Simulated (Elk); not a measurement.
# LiVS2: magnetism against a distortion at fixed volume

Aim: follow moments and order energies of LiVS2 with a distortion at fixed volume.

Main program and level: Elk 11.2.3 (patched build); PBEsol with U = 4.10 eV, J = 0.90 eV on V d; all-electron APW+lo, Dirac cores, scalar-relativistic bands.

### Step 1. Starting point

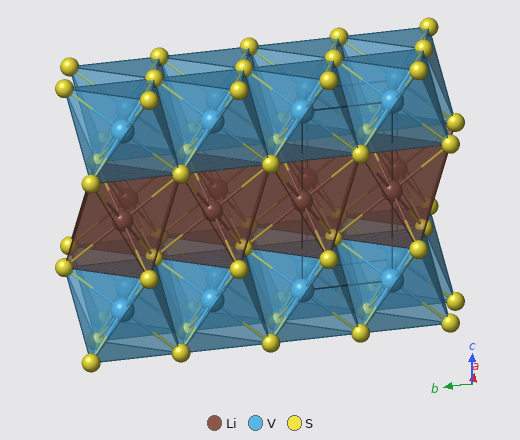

Start, viewed from a free direction; lithium brown, vanadium blue, sulfur yellow. 1×3×1 cells are drawn. Some periodic images of atoms are drawn too.

### Step 2. Factor 0.92, start ferro +

The series opens at one end, with each start in turn. A Hubbard term is added for the open shell, at a value in common use.

Lengths along c scale by the factor and those normal to it by its inverse root. Atoms keep their fractional places. The sphere radii are fixed at values that fit the tightest cell, so that all points share one basis rule.

The last three numbers of an atom's line are a seed field in its sphere. It points against the wanted moment and shrinks by the factor reducebf each loop.

elk.in reads:

```
! muffin-tin radii typed in the species files (bohr): S 2.159, V 2.3553, Li 1.7665
tasks
  0

xctype
  22

rgkmax
  7.0

nempty
  14

swidth
  0.003

reducebf
  0.6

epsengy
  1e-05

maxscl
  100

lmaxi
  3

spinpol
  .true.

sppath
  './'

avec
  6.65978484443 0.00000000000 0.00000000000
  -3.32989242221 5.76754285898 0.00000000000
  0.00000000000 0.00000000000 10.67138169152

atoms
  3
  'Li.in'
  1
  0.0000000000 0.0000000000 0.5000000000   0.000000 0.000000 0.000000
  'V.in'
  1
  0.0000000000 0.0000000000 0.0000000000   0.000000 0.000000 -0.200000
  'S.in'
  2
  0.3333333333 0.6666666667 0.2350000000   0.000000 0.000000 0.000000
  0.6666666667 0.3333333333 0.7650000000   0.000000 0.000000 0.000000

ngridk
  6 6 6

dft+u
  1 1
  2 2 0.150672 0.033074
```

Run with:

```console
$ OMP_NUM_THREADS=2 elk
```

Numbers of over 12 decimals in the logs are rounded to 6 here.

The program printed:

```text
Warning(gndstate): forces or DFT+U at lmaxo under 8 : 6
  [figures from our tests cut]: type lmaxo 8 and lmaxapw 10

--- INFO.OUT ---
┌─────────────────────────┐
│ Elk code version 11.2.3 │
└─────────────────────────┘

All units are atomic (Hartree, Bohr, etc.)

┌─────────────────────────────────────────────────┐
│ Ground-state run starting from atomic densities │
└─────────────────────────────────────────────────┘

Lattice vectors :
   6.659784844       0.000000000       0.000000000
  -3.329892422       5.767542859       0.000000000
   0.000000000       0.000000000       10.67138169

Species : 1 (Li)
 parameters loaded from : Li.in
 name : lithium
 nuclear charge    :   -3.000000000
 electronic charge :    3.000000000
 atomic mass :    12652.66898
 muffin-tin radius :    1.766500000
 number of radial points in muffin-tin :    593
 inner part over the whole radius :   0.9866641740E-02
 number on inner part of muffin-tin    :    401
 approximate nuclear radius :   0.4000070961E-04
 number of mesh points to nuclear radius :    148
 atomic positions (lattice), magnetic fields (Cartesian) :
  1 :   0.00000000  0.00000000  0.00000000    0.00000000  0.00000000  0.00000000

Species : 2 (V)
 parameters loaded from : V.in
 name : vanadium
 nuclear charge    :   -23.00000000
 electronic charge :    23.00000000
 atomic mass :    92860.67382
 muffin-tin radius :    2.355300000
 number of radial points in muffin-tin :    993
 inner part over the whole radius :   0.9975594741E-02
 number on inner part of muffin-tin    :    699
 approximate nuclear radius :   0.6897515165E-04
 number of mesh points to nuclear radius :    327
 atomic positions (lattice), magnetic fields (Cartesian) :
  1 :   0.00000000  0.00000000  0.50000000    0.00000000  0.00000000 -0.20000000

Species : 3 (S)
 parameters loaded from : S.in
 name : sulphur
 nuclear charge    :   -16.00000000
 electronic charge :    16.00000000
 atomic mass :    58450.91931
 muffin-tin radius :    2.159000000
 number of radial points in muffin-tin :    793
 inner part over the whole radius :   0.9946863854E-02
 number on inner part of muffin-tin    :    554
 approximate nuclear radius :   0.6195814986E-04
 number of mesh points to nuclear radius :    251
 atomic positions (lattice), magnetic fields (Cartesian) :
  1 :   0.33333333 -0.33333333 -0.26500000    0.00000000  0.00000000  0.00000000
  2 :  -0.33333333  0.33333333  0.26500000    0.00000000  0.00000000  0.00000000

Total number of atoms per unit cell :    4
Total muffin-tin volume :    162.1300354
 ratio of muffin-tin to unit cell volume :   0.3955412616

Spin treatment :
 spin-polarised
 global magnetic field (Cartesian) :    0.000000000       0.000000000       0.000000000
 collinear magnetisation in z-direction

Number of Bravais lattice symmetries :   24
Number of crystal symmetries         :   12
Crystal has inversion symmetry
Real symmetric eigensolver will be used

k-point grid :      6     6     6
k-point offset :    0.000000000       0.000000000       0.000000000
k-point set is reduced with full crystal symmetry group
Total number of k-points :       34

Muffin-tin radius times maximum |G+k| :    7.000000000
 using average radius
Maximum |G+k| for APW functions       :    3.317614161
Maximum (1/2)|G+k|²                   :    5.503281862
Maximum |G| for potential and density :    12.00000000
Constant for pseudocharge density :    7
 order of it for each species :   14  14  14
 order of it for pair densities of each species (exact exchange by exxq0 0: 14) :    5  12  10
Radial integration step length :    1

G-vector grid sizes :     27    27    42
Number of G-vectors :    11927

Maximum angular momentum used for
 APW functions            :    8
 outer part of muffin-tin :    6
 inner part of muffin-tin :    3

Number of empty states         :     56
Total number of valence states :    142
Total number of core states    :     30

Third-order local-orbitals added for an l without core states : T
Total number of local-orbitals :     37

Exchange-correlation functional :     22     0     0
 PBEsol, Phys. Rev. Lett. 100, 136406 (2008)
 gradient requirement :    1
 generalised gradient approximation (GGA)

DFT+U calculation
 fully localised limit (FLL)
 see Phys. Rev. B 52, R5467 (1995)
 species : 2 (V), l = 2, U =   0.15067200, J =   0.03307400

Smearing type :    3
 Fermi-Dirac
Smearing width :   0.3000000000E-02
Effective electronic temperature (K) :    947.3250744

Mixing type :    3
 Broyden mixing, J. Phys. A: Math. Gen. 17, L317 (1984)

Kohn-Sham potential initialised from atomic data

┌──────────────────────────────┐
│ Self-consistent loop started │
└──────────────────────────────┘

┌─────────────────┐
│ Loop number : 1 │
└─────────────────┘

Energies :
 Fermi                       :     0.143697
 sum of occupied eigenvalues :     -1007.5161662064
 electron kinetic            :      1764.2419420540
 core electron kinetic       :      1648.2626230183
 Coulomb                     :     -3421.6876402296
 Coulomb potential           :     -2643.9507521191
 nuclear-nuclear             :     -269.04985326201
 electron-nuclear            :     -3668.1860643463
 Hartree                     :      515.54827737874
 Madelung                    :     -2099.7122641700
 xc potential                :     -127.74363226412
 xc effective B-field        :    -0.54960510180165E-01
 external B-field            :      0.000000
 exchange                    :     -93.454326708075
 correlation                 :     -2.726813
 DFT+U                       :     0.63122642814086E-01
 electron entropic           :    -0.30571220850378E-02
 total energy                :     -1753.5667726228
 (external B-field energy excluded from total)

Density of states at Fermi energy :    110.9617889
 (states/Hartree/unit cell)

Estimated indirect band gap :   0.2613397511E-03
 from k-point 6 to k-point 20
Estimated direct band gap   :   0.1497611740E-02
 at k-point 4

Charges :
 core                        :    30.00000000
 valence                     :    28.00000000
 interstitial                :    5.469120272
 muffin-tins (core leakage)
  species : 1 (Li)
   atom 1                    :    2.146176075     (   0.000000000    )
  species : 2 (V)
   atom 1                    :    21.18557938     ( -0.2210269407E-06)
  species : 3 (S)
   atom 1                    :    14.59956214     (  0.9470677827E-04)
   atom 2                    :    14.59956214     (  0.9470677827E-04)
 total in muffin-tins        :    52.53087973
 total calculated charge     :    57.99893734
 total charge                :    58.00000000
 error                       :   0.1062659112E-02

Moments :
 interstitial                :   0.2097079849
 muffin-tins
  species : 1 (Li)
   atom 1                    :   0.3107426062E-02
  species : 2 (V)
   atom 1                    :    1.607974412
  species : 3 (S)
   atom 1                    :  -0.1465532033E-01
   atom 2                    :  -0.1465532033E-01
 total in muffin-tins        :    1.581771197
 total moment                :    1.791479182

[... earlier loops left out ...]

┌──────────────────┐
│ Loop number : 30 │
└──────────────────┘

Energies :
 Fermi                       :     0.221836
 sum of occupied eigenvalues :     -1001.9995930046
 electron kinetic            :      1766.2094099542
 core electron kinetic       :      1648.1482346129
 Coulomb                     :     -3422.9765848556
 Coulomb potential           :     -2642.3062652050
 nuclear-nuclear             :     -269.04985326201
 electron-nuclear            :     -3672.4205892099
 Hartree                     :      518.49385761633
 Madelung                    :     -2101.8234522531
 xc potential                :     -125.81658247896
 xc effective B-field        :    -0.86155403010859E-01
 external B-field            :      0.000000
 exchange                    :     -93.617834630601
 correlation                 :     -2.726052
 DFT+U                       :     0.108845
 electron entropic           :    -0.13124731327533E-04
 total energy                :     -1753.0022294860
 (external B-field energy excluded from total)

Density of states at Fermi energy :   0.1864184028
 (states/Hartree/unit cell)

Estimated indirect band gap :   0.3260586813E-01
 from k-point 5 to k-point 34
Estimated direct band gap   :   0.4074588459E-01
 at k-point 1

Charges :
 core                        :    30.00000000
 valence                     :    28.00000000
 interstitial                :    5.423996544
 muffin-tins (core leakage)
  species : 1 (Li)
   atom 1                    :    2.147539869     (   0.000000000    )
  species : 2 (V)
   atom 1                    :    21.41652865     ( -0.2210321917E-06)
  species : 3 (S)
   atom 1                    :    14.50596747     (  0.9444374155E-04)
   atom 2                    :    14.50596747     (  0.9444374155E-04)
 total in muffin-tins        :    52.57600346
 total calculated charge     :    57.99899244
 total charge                :    58.00000000
 error                       :   0.1007556621E-02

Moments :
 interstitial                :   0.1930638808
 muffin-tins
  species : 1 (Li)
   atom 1                    :   0.2178876389E-02
  species : 2 (V)
   atom 1                    :    1.811522502
  species : 3 (S)
   atom 1                    :  -0.3318211205E-02
   atom 2                    :  -0.3318211205E-02
 total in muffin-tins        :    1.807064956
 total moment                :    2.000128836

┌──────────────────────────────┐
│ Self-consistent loop stopped │
└──────────────────────────────┘

Warning : forces or DFT+U at lmaxo under 8 : 6

Wrote STATE.OUT
```

Run time: 5.5 min. Hardware: 2 threads of Arm Neoverse V1, shared host; peak memory 0.19 GiB; 11 min of CPU time.

Spin moment in the muffin-tin sphere by atom:

| atom | spin moment in the muffin-tin sphere (μB) |
| --- | --- |
| Li1 | 0.00 |
| V2 | 1.81 |
| S3 | 0.00 |
| S4 | 0.00 |

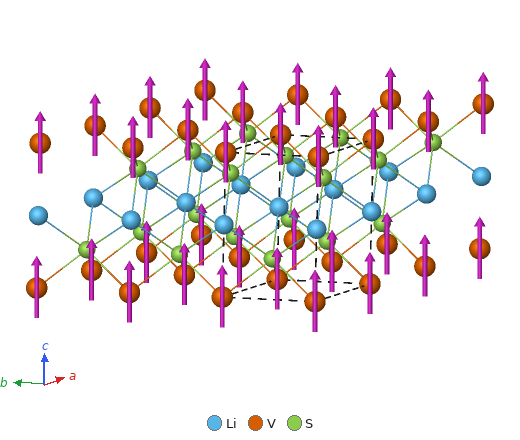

Spin moment in the muffin-tin sphere as arrows, the longest 1.81 μB. Up and down stand for the sign. Arrows give size and sign along the axis of quantisation, drawn up and down the page. Bonds to atoms that aren't drawn are left out. 3×3×1 cells are drawn. Some periodic images of atoms are drawn too.

Numbers from this step:

* density of states at the Fermi level: 0.006851 states/eV/cell
* moment between the spheres: 0.1931 μB
* magnetization: 2.000 μB
* final state: ferromagnetic

After 30 cycles the largest moment stands at 1.81 μB.

### Step 3. Factor 0.92, start no spin polarisation

elk.in, as its differences from that of step 2:

```diff
@@ -16,5 +16,2 @@
 
-reducebf
-  0.6
-
 epsengy
@@ -27,5 +24,2 @@
   3
-
-spinpol
-  .true.
 
@@ -46,3 +40,3 @@
   1
-  0.0000000000 0.0000000000 0.0000000000   0.000000 0.000000 -0.200000
+  0.0000000000 0.0000000000 0.0000000000   0.000000 0.000000 0.000000
   'S.in'
```

Run with:

```console
$ OMP_NUM_THREADS=2 elk
```

The program printed:

```text
Warning(gndstate): forces or DFT+U at lmaxo under 8 : 6
  [figures from our tests cut]: type lmaxo 8 and lmaxapw 10

--- INFO.OUT ---
┌─────────────────────────┐
│ Elk code version 11.2.3 │
└─────────────────────────┘

All units are atomic (Hartree, Bohr, etc.)

┌─────────────────────────────────────────────────┐
│ Ground-state run starting from atomic densities │
└─────────────────────────────────────────────────┘

Lattice vectors :
   6.659784844       0.000000000       0.000000000
  -3.329892422       5.767542859       0.000000000
[...]
species : 2 (V)
   atom 1                    :    21.40712426     ( -0.2210351475E-06)
  species : 3 (S)
   atom 1                    :    14.46854072     (  0.9371109408E-04)
   atom 2                    :    14.46854072     (  0.9371109408E-04)
 total in muffin-tins        :    52.49200931
 total calculated charge     :    57.99900180
 total charge                :    58.00000000
 error                       :   0.9981998690E-03

┌──────────────────────────────┐
│ Self-consistent loop stopped │
└──────────────────────────────┘

Warning : forces or DFT+U at lmaxo under 8 : 6

Wrote STATE.OUT

[key lines of the parts left out:]
total energy                :     -1752.9549361844
```

Elapsed: 2.4 min, on 2 threads; peak memory 0.17 GiB; 4.7 min of CPU time.

Read from the output:

| Quantity | Value |
| --- | --- |
| density of states at the Fermi level | 2.905 states/eV/cell |
| final state | non-magnetic (no spin polarisation) |

It lies 1287 meV a seeded atom over the parallel start.

### Step 4. Factor 1.08, start ferro +

The other end of the series.

elk.in, as its differences from that of step 3:

```diff
@@ -16,2 +16,5 @@
 
+reducebf
+  0.6
+
 epsengy
@@ -25,2 +28,5 @@
 
+spinpol
+  .true.
+
 sppath
@@ -29,5 +35,5 @@
 avec
-  6.65978484443 0.00000000000 0.00000000000
-  -3.32989242221 5.76754285898 0.00000000000
-  0.00000000000 0.00000000000 10.67138169152
+  6.14670307895 0.00000000000 0.00000000000
+  -3.07335153947 5.32320101586 0.00000000000
+  0.00000000000 0.00000000000 12.52727415961
 
@@ -40,3 +46,3 @@
   1
-  0.0000000000 0.0000000000 0.0000000000   0.000000 0.000000 0.000000
+  0.0000000000 0.0000000000 0.0000000000   0.000000 0.000000 -0.200000
   'S.in'
```

Run with:

```console
$ OMP_NUM_THREADS=2 elk
```

The program printed:

```text
Warning(gndstate): forces or DFT+U at lmaxo under 8 : 6
  [figures from our tests cut]: type lmaxo 8 and lmaxapw 10

--- INFO.OUT ---
┌─────────────────────────┐
│ Elk code version 11.2.3 │
└─────────────────────────┘

All units are atomic (Hartree, Bohr, etc.)

┌─────────────────────────────────────────────────┐
│ Ground-state run starting from atomic densities │
└─────────────────────────────────────────────────┘

Lattice vectors :
   6.146703079       0.000000000       0.000000000
  -3.073351539       5.323201016       0.000000000
[...]
error                       :   0.7257031660E-03

Moments :
 interstitial                :   0.2322879080
 muffin-tins
  species : 1 (Li)
   atom 1                    :   0.2759988671E-02
  species : 2 (V)
   atom 1                    :    1.825342526
  species : 3 (S)
   atom 1                    :  -0.1115347454E-01
   atom 2                    :  -0.1115347454E-01
 total in muffin-tins        :    1.805795565
 total moment                :    2.038083473

┌──────────────────────────────┐
│ Self-consistent loop stopped │
└──────────────────────────────┘

Warning : forces or DFT+U at lmaxo under 8 : 6

Wrote STATE.OUT

[key lines of the parts left out:]
total energy                :     -1752.9871170741
```

The job ended after 7.6 min (2 threads; peak memory 0.19 GiB; 15 min of CPU time).

Numbers from this step:

| Quantity | Value |
| --- | --- |
| density of states at the Fermi level | 0.9624 states/eV/cell |
| moment between the spheres | 0.2323 μB |
| magnetization | 2.038 μB |
| final state | ferromagnetic |
| largest moment | 1.825 μB |

After 41 cycles the largest moment stands at 1.83 μB.

[end of part 1 of 2]

[Logs and program files are shortened in this print: banners, set-up blocks, solver, clock and traceback lines can be left out without a mark of their own.]

[Logs are printed without paths, hosts, clocks, repeated set-up lines and the standing remarks that a program may print on its own settings, such as how far it seeks lower states.]

[Hosts, paths, dates, database ids (printed as entryN), source tags and the programs' standing remarks are cut or masked in the printed files.]

[Where a cell is said to come from a database of computed structures, the database is the Materials Project.]
